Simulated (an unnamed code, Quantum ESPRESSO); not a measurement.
# Lattice dynamics of GaN (F-43m) in two programs, part 2 of 4

Wanted: phonon bands, density of states and zone-centre response of GaN (F-43m).

Quantum ESPRESSO 7.5; DFT LDA, scalar-relativistic, plane waves, JTH PAW pseudopotentials.

So far. Step 2 (A first look): A gap of 1.7 eV opens on this mesh, so the crystal is taken as an insulator; the start stands at -6.1 GPa. Step 4 (Self-consistent run for the response): The cell stands at -0.31 GPa, close enough for stiff modes, while soft ones can move. The relaxed cell has a = 4.457 Å (conventional setting).

### 5. Linear response on the mesh

Linear response treats each wavevector in the unit cell, with no supercell; the 4×4×4 mesh fixes the range of the force constants to be had.

The input, ph.in:

```
phonons
&INPUTPH
  prefix = 'x'
  outdir = './tmp'
  fildyn = 'x.dyn'
  tr2_ph = 1.0d-18
  epsil  = .true.
  ldisp  = .true.
  nq1    = 4
  nq2    = 4
  nq3    = 4
/
```

The run is started by

```bash
$ OMP_NUM_THREADS=1 mpirun -n 4 ph.x -nk 4 -in ph.in > ph.out
```

Numbers of over 12 decimals in the logs are rounded to 6 here.

What it wrote:

```text
[banners, grids, parts of the stress and lines that vanish by symmetry left out]
[banner, memory and clock lines left out]
Program PHONON v.7.5

[...]
Exchange-correlation= PW
                           (   1   4   0   0   0   0   0)
[...]
(   8 q-points):
[...]
kinetic-energy cut-off    =      50.0000  Ry
     charge density cut-off    =     250.0000  Ry
     convergence threshold     =      1.0E-18
[...]
Exchange-correlation= PW
                           (   1   4   0   0   0   0   0)
[...]
q = (   0.0000000   0.0000000   0.0000000 )
     25 Sym.Ops. (with q -> -q+G )
     G cutoff =  449.2241  (   9841 G-vectors)     FFT grid: ( 30, 30, 30)
     G cutoff =  359.3793  (   7119 G-vectors)  smooth grid: ( 27, 27, 27)
     number of k points=    72
[...]
Mode symmetry, T_d (-43m)  point group:
[...]
Dielectric constant
[...]
End of electric fields calculation
          Dielectric constant in cartesian axis
          (       5.751712847       0.000000000       0.000000000 )
          (      -0.000000000       5.751712847      -0.000000000 )
          (       0.000000000       0.000000000       5.751712847 )
          Effective charges (d Force / dE) in cartesian axis without acoustic sum rule applied (asr)
           atom    1  Ga    Mean Z*:        2.62631
      Ex  (        2.62631        0.00000       -0.00000 )
      Ey  (        0.00000        2.62631        0.00000 )
      Ez  (       -0.00000        0.00000        2.62631 )
           atom    2  N     Mean Z*:       -2.63189
      Ex  (       -2.63189        0.00000       -0.00000 )
      Ey  (        0.00000       -2.63189        0.00000 )
      Ez  (        0.00000        0.00000       -2.63189 )
          Effective charges Sum: Mean:       -0.00558
[...]
Effective charges (d Force / dE) in cartesian axis with asr applied:
           atom    1  Ga    Mean Z*:        2.62910
[...]
atom    2  N     Mean Z*:       -2.62910
[...]
Representation #   1 modes #   1   2   3
[...]
End of self-consistent calculation
     Convergence has been achieved
     Representation #   2 modes #   4   5   6
[...]
End of self-consistent calculation
     Convergence has been achieved
[...]
Dielectric constant in cartesian axis
          (       5.751712847       0.000000000       0.000000000 )
          (      -0.000000000       5.751712847      -0.000000000 )
          (       0.000000000       0.000000000       5.751712847 )
          Effective charges (d Force / dE) in cartesian axis without acoustic sum rule applied (asr)
           atom    1  Ga    Mean Z*:        2.62631
      Ex  (        2.62631        0.00000       -0.00000 )
      Ey  (        0.00000        2.62631        0.00000 )
      Ez  (       -0.00000        0.00000        2.62631 )
           atom    2  N     Mean Z*:       -2.63189
      Ex  (       -2.63189        0.00000       -0.00000 )
      Ey  (        0.00000       -2.63189        0.00000 )
      Ez  (        0.00000        0.00000       -2.63189 )
          Effective charges Sum: Mean:       -0.00558
[...]
Effective charges (d Force / dE) in cartesian axis with asr applied:
           atom    1  Ga    Mean Z*:        2.62910
[...]
atom    2  N     Mean Z*:       -2.62910
[...]
Effective charges (d P / du) in cartesian axis
[...]
q = (    0.000000000   0.000000000   0.000000000 )
[...]
freq (    1) =       0.119103 [THz] =       3.972856 [cm-1]
     freq (    2) =       0.119103 [THz] =       3.972856 [cm-1]
     freq (    3) =       0.119103 [THz] =       3.972856 [cm-1]
     freq (    4) =      16.560915 [THz] =     552.412652 [cm-1]
     freq (    5) =      16.560915 [THz] =     552.412652 [cm-1]
     freq (    6) =      16.560915 [THz] =     552.412652 [cm-1]
[...]
Mode symmetry, T_d (-43m)  point group:
     freq (   1-   3) =          4.0  [cm-1]   --> T_2  G_15 P_4   I+R
     freq (   4-   6) =        552.4  [cm-1]   --> T_2  G_15 P_4   I+R
[...]
Mode symmetry, C_3v (3m)   point group:
[...]
Representation #   1 mode #   1
[...]
End of self-consistent calculation
     Convergence has been achieved
     Representation #   2 mode #   2
[...]
End of self-consistent calculation
     Convergence has been achieved
     Representation #   3 modes #   3   4
[...]
Convergence has been achieved
     Representation #   4 modes #   5   6
[...]
Convergence has been achieved
[...]
q = (   -0.250000000   0.250000000  -0.250000000 )
[...]
freq (    1) =       3.127120 [THz] =     104.309487 [cm-1]
     freq (    2) =       3.127120 [THz] =     104.309487 [cm-1]
     freq (    3) =       7.209303 [THz] =     240.476447 [cm-1]
     freq (    4) =      16.993457 [THz] =     566.840700 [cm-1]
     freq (    5) =      16.993457 [THz] =     566.840700 [cm-1]
     freq (    6) =      21.483419 [THz] =     716.609726 [cm-1]
[...]
Mode symmetry, C_3v (3m)   point group:
     freq (   1-   2) =        104.3  [cm-1]   --> E    L_3
     freq (   3-   3) =        240.5  [cm-1]   --> A_1  L_1
     freq (   4-   5) =        566.8  [cm-1]   --> E    L_3
     freq (   6-   6) =        716.6  [cm-1]   --> A_1  L_1
[...]
Mode symmetry, C_3v (3m)   point group:
[...]
Representation #   1 mode #   1
[...]
Convergence has been achieved
     Representation #   2 mode #   2
[...]
Convergence has been achieved
     Representation #   3 modes #   3   4
[...]
Convergence has been achieved
     Representation #   4 modes #   5   6
[...]
Convergence has been achieved
[...]
q = (    0.500000000  -0.500000000   0.500000000 )
[...]
freq (    1) =       4.116552 [THz] =     137.313387 [cm-1]
     freq (    2) =       4.116552 [THz] =     137.313387 [cm-1]
[...]
Mode symmetry, C_3v (3m)   point group:
     freq (   1-   2) =        137.3  [cm-1]   --> E    L_3
     freq (   3-   3) =        341.7  [cm-1]   --> A_1  L_1
     freq (   4-   5) =        576.7  [cm-1]   --> E    L_3
     freq (   6-   6) =        698.4  [cm-1]   --> A_1  L_1
[...]
Mode symmetry, C_2v (mm2)  point group:
[...]
Convergence has been achieved
[...]
Convergence has been achieved
[...]
Convergence has been achieved
[...]
Convergence has been achieved
[...]
q = (    0.000000000   0.500000000   0.000000000 )
[...]
Mode symmetry, C_2v (mm2)  point group:
     freq (   1-   1) =        150.0  [cm-1]   --> B_1  D_3  S_3
     freq (   2-   2) =        150.0  [cm-1]   --> B_2  D_4  S_4
     freq (   3-   3) =        235.2  [cm-1]   --> A_1  D_1  S_1
     freq (   4-   4) =        590.1  [cm-1]   --> B_1  D_3  S_3
     freq (   5-   5) =        590.1  [cm-1]   --> B_2  D_4  S_4
     freq (   6-   6) =        715.6  [cm-1]   --> A_1  D_1  S_1
[...]
Mode symmetry, C_s (m)     point group:
[...]
q = (    0.750000000  -0.250000000   0.750000000 )
[...]
Mode symmetry, C_s (m)     point group:
     freq (   1-   1) =        173.3  [cm-1]   --> A''
     freq (   2-   2) =        215.3  [cm-1]   --> A'
     freq (   3-   3) =        309.5  [cm-1]   --> A'
     freq (   4-   4) =        599.1  [cm-1]   --> A''
     freq (   5-   5) =        629.6  [cm-1]   --> A'
     freq (   6-   6) =        691.7  [cm-1]   --> A'
[...]
Mode symmetry, C_s (m)     point group:
[...]
q = (    0.500000000   0.000000000   0.500000000 )
[...]
Mode symmetry, C_s (m)     point group:
     freq (   1-   1) =        148.2  [cm-1]   --> A''
     freq (   2-   2) =        215.3  [cm-1]   --> A'
     freq (   3-   3) =        285.1  [cm-1]   --> A'
     freq (   4-   4) =        579.9  [cm-1]   --> A''
     freq (   5-   5) =        631.0  [cm-1]   --> A'
     freq (   6-   6) =        696.8  [cm-1]   --> A'
[...]
Mode symmetry, D_2d (-42m) point group:
[...]
Representation #   3 modes #   3   4
[...]
Convergence has been achieved
     Representation #   4 modes #   5   6
[...]
Convergence has been achieved
[...]
q = (    0.000000000  -1.000000000   0.000000000 )
[...]
freq (    5) =      18.479513 [THz] =     616.410192 [cm-1]
     freq (    6) =      20.641722 [THz] =     688.533726 [cm-1]
[...]
Mode symmetry, D_2d (-42m) point group:
     freq (   1-   2) =        193.1  [cm-1]   --> E    X_5  W_3
     freq (   3-   3) =        347.4  [cm-1]   --> B_2  X_3  W_2
     freq (   4-   5) =        616.4  [cm-1]   --> E    X_5  W_3
     freq (   6-   6) =        688.5  [cm-1]   --> A_1  X_1  W_1
[...]
Mode symmetry, S_4 (-4)    point group:
[...]
Convergence has been achieved
[...]
Convergence has been achieved
[...]
Convergence has been achieved
[...]
Convergence has been achieved
     Representation #   5 mode #   5
[...]
End of self-consistent calculation
     Convergence has been achieved
     Representation #   6 mode #   6
[...]
End of self-consistent calculation
     Convergence has been achieved
[...]
q = (   -0.500000000  -1.000000000   0.000000000 )
[...]
freq (    1) =       6.320711 [THz] =     210.836223 [cm-1]
     freq (    2) =       7.341793 [THz] =     244.895860 [cm-1]
     freq (    3) =       9.055482 [THz] =     302.058353 [cm-1]
     freq (    4) =      18.823804 [THz] =     627.894514 [cm-1]
     freq (    5) =      19.134697 [THz] =     638.264793 [cm-1]
     freq (    6) =      20.443354 [THz] =     681.916888 [cm-1]
[...]
Mode symmetry, S_4 (-4)    point group:
     freq (   1-   1) =        210.8  [cm-1]   --> B    W_3
     freq (   2-   2) =        244.9  [cm-1]   --> E    W_4
     freq (   3-   3) =        302.1  [cm-1]   --> E*   W_2
     freq (   4-   4) =        627.9  [cm-1]   --> E    W_4
     freq (   5-   5) =        638.3  [cm-1]   --> A    W_1
     freq (   6-   6) =        681.9  [cm-1]   --> B    W_3
```

This step gave:

```
miss of the charge sum rule                                        : 0.005580 e
largest acoustic frequency at the zone centre before the sum rule  : 3.97 cm⁻¹
highest optical zone-centre mode (no LO-TO term)                   : 552.4 cm⁻¹
lowest optical zone-centre mode                                    : 552.4 cm⁻¹
mean high-frequency dielectric constant                            : 5.752
largest Born charge in size (third of the trace)                   : 2.632 e
lowest mode on the q mesh (acoustic ones at the zone centre apart) : 104.3 cm⁻¹
```

Frequencies (cm⁻¹) at each irreducible wavevector; negative means imaginary. Frequencies by wavevector:

| q (fractions) | star | mode 1 | mode 2 | mode 3 | mode 4 | mode 5 | mode 6 |
| --- | --- | --- | --- | --- | --- | --- | --- |
| 0 0 0 | 1 | 3.97 | 3.97 | 3.97 | 552.4 | 552.4 | 552.4 |
| 0 0 0.25 | 8 | 104.3 | 104.3 | 240.5 | 566.8 | 566.8 | 716.6 |
| 0 0 -0.5 | 4 | 137.3 | 137.3 | 341.7 | 576.7 | 576.7 | 698.4 |
| 0 0.25 0.25 | 6 | 150 | 150 | 235.2 | 590.1 | 590.1 | 715.6 |
| 0 0.25 -0.5 | 24 | 173.3 | 215.3 | 309.5 | 599.1 | 629.6 | 691.7 |
| 0 0.25 -0.25 | 12 | 148.2 | 215.3 | 285.1 | 579.9 | 631 | 696.8 |
| 0 -0.5 -0.5 | 3 | 193.1 | 193.1 | 347.4 | 616.4 | 616.4 | 688.5 |
| 0.25 -0.5 -0.25 | 6 | 210.8 | 244.9 | 302.1 | 627.9 | 638.3 | 681.9 |

Born charge (rows field, columns displacement), before the sum rule (e), principal values of the symmetric part by kind of site:

| atom | atoms with these values | low | middle | high | mean |
| --- | --- | --- | --- | --- | --- |
| Ga1 | 1 | 2.63 | 2.63 | 2.63 | 2.63 |
| N2 | 1 | -2.63 | -2.63 | -2.63 | -2.63 |

In full for N2:

```
-2.63  0.00  0.00
 0.00 -2.63  0.00
 0.00  0.00 -2.63
```

High-frequency dielectric tensor:

```
5.75 0.00 0.00
0.00 5.75 0.00
0.00 0.00 5.75
```

The acoustic modes at Γ come out as far as 4.0 cm⁻¹ from zero, where they should vanish, a small numerical error; the Born charges miss their sum rule by 0.0056 e, which is good.

### 6. Force constants in real space

The dynamical matrices of the mesh are Fourier-transformed to force constants in real space, after the long-range dipole part is taken out.

The input, q2r.in:

```
&INPUT
  fildyn = 'x.dyn'
  zasr   = 'simple'
  flfrc  = 'x.fc'
/
```

The run is started by

```bash
$ q2r.x < q2r.in > q2r.out
```

What it wrote:

```text
[banners, grids, parts of the stress and lines that vanish by symmetry left out]
[banner, memory and clock lines left out]
Program Q2R v.7.5

  reading grid info from file x.dyn0

  reading force constants from file x.dyn1
 macroscopic fields = T
   5.75171  -0.00000   0.00000
   0.00000   5.75171   0.00000
[...]
na=            1
[...]
na=            2
[...]
0.00000  -2.63189   0.00000
   0.00000   0.00000  -2.63189
  alpha Ewald:    1.796896
  nqs=            1
 q=   0.00000000  0.00000000  0.00000000
  reading force constants from file x.dyn2
  alpha Ewald:    1.796896
  nqs=            8
 q=  -0.25000000  0.25000000 -0.25000000
[...]
reading force constants from file x.dyn7
  alpha Ewald:    1.796896
  nqs=            3
[...]
reading force constants from file x.dyn8
  alpha Ewald:    1.796896
  nqs=            6
[...]
q=   0.00000000 -0.50000000 -1.00000000
 q=   0.00000000  0.50000000 -1.00000000

      q-space grid ok, #points =   64

      fft-check success (sum of imaginary terms < 10^-12)
```

### 7. Dispersion

From the force constants any wavevector is cheap; points of the mesh come back as solved, but for the sum rule and, in polar crystals, the LO-TO term at Γ; the rest is interpolation.

The input, matdyn.in:

```
&INPUT
  asr              = 'simple'
  flfrc            = 'x.fc'
  flfrq            = 'x.freq'
  flvec            = 'x.modes'
  q_in_band_form   = .true.
  q_in_cryst_coord = .true.
/
8
  0.0000000   0.0000000   0.0000000  12  ! GAMMA
  0.0000000   0.5000000   0.5000000  12  ! X
 -0.0000000   0.6250000   0.3750000   1  ! U
 -0.3750000   0.3750000  -0.0000000  12  ! K
  0.0000000   0.0000000   0.0000000  12  ! GAMMA
 -0.0000000   0.5000000  -0.0000000  12  ! L
 -0.2500000   0.5000000   0.2500000  12  ! W
  0.0000000   0.5000000   0.5000000   1  ! X
```

The run is started by

```bash
$ matdyn.x -in matdyn.in > matdyn.out
```

What it wrote:

```text
[banner, memory and clock lines left out]
Program MATDYN v.7.5

 mass for atomic type   1 not given; uses mass from file x.fc
 mass for atomic type   2 not given; uses mass from file x.fc
```

Numbers from this step:

```yaml
lowest_frequency_on_the_path: 0 cm⁻¹
```

Matdyn.x, sum rule simple. Phonon branches along the path, in cm⁻¹:

| point | branch 1 | branch 2 | branch 3 | branch 4 | branch 5 | branch 6 |
| --- | --- | --- | --- | --- | --- | --- |
| Γ | 0 | 0 | 0 | 552 | 552 | 731 |
| X | 193 | 193 | 347 | 616 | 616 | 688 |
| U | 183 | 238 | 316 | 604 | 645 | 688 |
| jump to K | 183 | 238 | 316 | 604 | 645 | 688 |
| Γ | 0 | 0 | 0 | 552 | 552 | 731 |
| L | 137 | 137 | 342 | 577 | 577 | 698 |
| W | 211 | 245 | 302 | 628 | 638 | 682 |
| X | 193 | 193 | 347 | 616 | 616 | 688 |

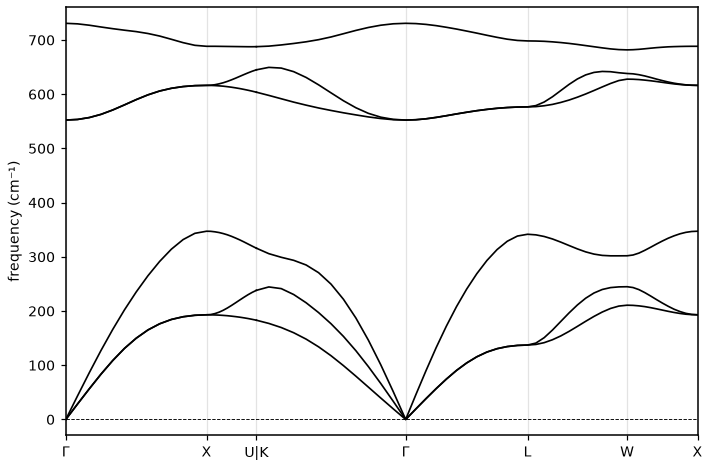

Phonon branches along the path.

All branches are real along the path.

### 8. Sums over the zone

Sums over the zone need many more wavevectors than were solved, so the interpolation is sampled on a dense mesh.

The input, matdyn.in:

```
&INPUT
  asr    = 'simple'
  flfrc  = 'x.fc'
  dos    = .true.
  fldos  = 'x.dos'
  nk1    = 17
  nk2    = 17
  nk3    = 17
  deltaE = 1.0
/
```

The run is started by

```bash
$ matdyn.x -in matdyn.in > matdyn.out
```

What it wrote:

```text
[banner, memory and clock lines left out]
Program MATDYN v.7.5

 mass for atomic type   1 not given; uses mass from file x.fc
 mass for atomic type   2 not given; uses mass from file x.fc
```

Read from the output:

```yaml
share_of_modes_beyond_3i_cm_minus1_on_the_dense_interpolated_mesh: 0
zero_point_energy_per_atom: 78.8 meV
heat_capacity_at_300_k: 17.45 J/(mol atoms K)
vibrational_entropy_at_300_k: 16.05 J/(mol atoms K)
```

The phonon density of states has structure finer than the step of the table below, so its rows give means over 50 cm⁻¹, whole bins alone (the curve runs from 0 to 728 cm⁻¹). Peaks (cm⁻¹: height): total 192.0: 0.0264, 308.0: 0.028, 616.0: 0.0303, 692.0: 0.0472; Ga 192.0: 0.0245, 308.0: 0.0275, 580.0: 0.00341; N 616.0: 0.0283, 692.0: 0.0459.

Tetrahedra. Table of phonon density of states by wavenumber; means over each step; values in 1/cm⁻¹/cell:

| wavenumber (cm⁻¹) | total | Ga | N |
| --- | --- | --- | --- |
| 50 | 6.9e-4 | 5.8e-4 | 1.1e-4 |
| 100 | 0.00359 | 0.00310 | 4.8e-4 |
| 150 | 0.0151 | 0.0135 | 0.00156 |
| 200 | 0.0183 | 0.0169 | 0.00132 |
| 250 | 0.00680 | 0.00636 | 4.5e-4 |
| 300 | 0.0137 | 0.0133 | 3.7e-4 |
| 350 | 0.00184 | 0.00183 | 1.8e-5 |
| 400 | 0 | 0 | 0 |
| 450 | 0 | 0 | 0 |
| 500 | 0 | 0 | 0 |
| 550 | 0.00423 | 5.8e-4 | 0.00365 |
| 600 | 0.0278 | 0.00248 | 0.0253 |
| 650 | 0.00803 | 2.7e-4 | 0.00776 |
| 700 | 0.0197 | 9.4e-4 | 0.0188 |

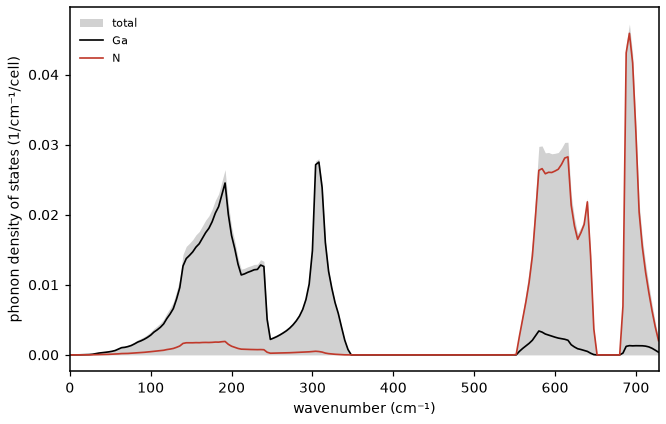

Phonon density of states, plotted against wavenumber.

Harmonic thermodynamic functions per atom, summed over the density of states scaled to three modes an atom; melting is ignored. Thermodynamic functions:

| T (K) | F_vib (meV/atom) | S (J/mol-atom/K) | C_V (J/mol-atom/K) |
| --- | --- | --- | --- |
| 0 | 78.8 | 0 | 0 |
| 50 | 78.73 | 0.581 | 1.805 |
| 100 | 77.79 | 3.285 | 6.383 |
| 200 | 70.97 | 9.866 | 13 |
| 300 | 57.48 | 16.05 | 17.45 |
| 400 | 37.97 | 21.46 | 20.05 |
| 500 | 13.25 | 26.11 | 21.56 |
| 600 | -15.94 | 30.14 | 22.49 |
| 700 | -49.04 | 33.65 | 23.09 |
| 800 | -85.56 | 36.76 | 23.5 |
| 900 | -125.1 | 39.55 | 23.79 |
| 1000 | -167.4 | 42.07 | 24 |

At 300 K the heat capacity has reached 70 % of the Dulong-Petit value.

### 9. Zone-centre analysis

A rigid shift of the crystal must cost nothing, but grids and finite bases break this; the acoustic sum rule is imposed before the matrix is diagonalised again. With Born charges the intensities follow, and the static dielectric tensor.

The input, dynmat.in:

```
&INPUT
  fildyn = 'x.dyn1'
  asr    = 'simple'
  fileig = 'dynmat.eig'
  lperm  = .true.
/
```

The run is started by

```bash
$ dynmat.x -in dynmat.in > dynmat.out
```

What it wrote:

```text
[banner, memory and clock lines left out]
Program DYNMAT v.7.5

     Reading Dynamical Matrix from file x.dyn1
     ...Force constants read
     ...epsilon and Z* read
     A direction for q was not specified:TO-LO splitting will be absent

     Polarizability (A^3 units)
     multiply by 0.387011 for Clausius-Mossotti correction
         8.369661   -0.000000    0.000000
         0.000000    8.369661    0.000000
         0.000000   -0.000000    8.369661

     IR activities are in (D/A)^2/amu units

# mode   [cm-1]    [THz]      IR
    1     -0.00   -0.0000    0.0000
    2     -0.00   -0.0000    0.0000
    3      0.00    0.0000    0.0000
    4    552.40   16.5606   13.6723
    5    552.40   16.5606   13.6723
    6    552.40   16.5606   13.6723

Electronic dielectric permittivity tensor (relative, adimensional)
         5.751713   -0.000000    0.000000
         0.000000    5.751713    0.000000
         0.000000   -0.000000    5.751713

 ... with zone-center polar mode contributions
        10.069077   -0.000000   -0.000000
         0.000000   10.069077   -0.000000
        -0.000000   -0.000000   10.069077
```

Numbers from this step:

| Quantity | Value |
| --- | --- |
| mean static dielectric constant | 10.07 |

Unit eigenvectors of the mass-weighted matrix after the sum rule; no LO-TO term. The modes at Γ (shares of kinetic energy by element, %):

| mode | frequency (cm⁻¹) | symmetry | Ga % | N % |
| --- | --- | --- | --- | --- |
| 1 | 0.0 | acoustic | 83 | 17 |
| 2 | 0.0 | acoustic | 83 | 17 |
| 3 | 0.0 | acoustic | 83 | 17 |
| 4 | 552.4 | T2 | 17 | 83 |
| 5 | 552.4 | T2 | 17 | 83 |
| 6 | 552.4 | T2 | 17 | 83 |

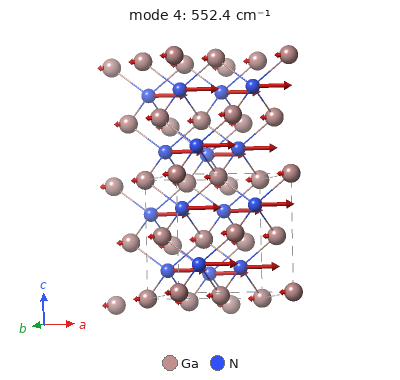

Displacement patterns of mode 4 at Γ; arrows are exaggerated. Bonds to atoms that aren't drawn are left out. 1×2×2 conventional cells are drawn. Some periodic images of atoms are drawn too.

Degenerate modes summed, no LO-TO term. Infrared lines, with heights relative to the strongest:

| position (cm⁻¹) | lines merged | label | IR intensity, relative |
| --- | --- | --- | --- |
| 552 | 3 | T2 | 100 |

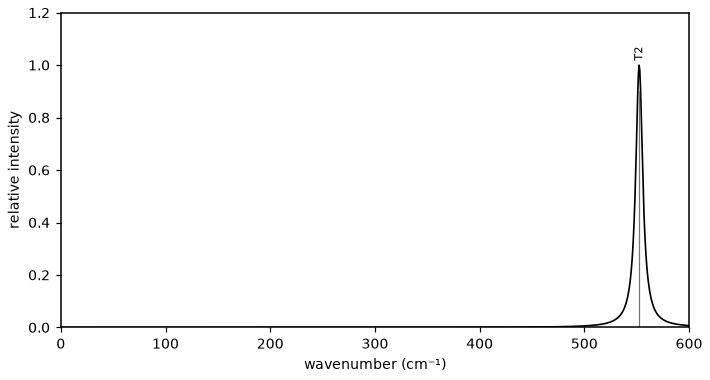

The infrared spectrum, broadened with Lorentzians of width 8 cm⁻¹; bars mark the lines.

Static dielectric tensor (ions relaxed, fixed cell):

```
10.07  0.00  0.00
 0.00 10.07  0.00
 0.00  0.00 10.07
```

The rule moves no optical mode by more than 0.1 cm⁻¹.

(Continued in part 3 of 4.)

[Host names and launcher messages were left out of these logs when they were recorded.]

[Logs are printed without paths, hosts, clocks, repeated set-up lines and the standing remarks that a program may print on its own settings, such as how far it seeks lower states.]

[Hosts, paths, dates, database ids (printed as entryN), source tags and the programs' standing remarks are cut or masked in the printed files.]
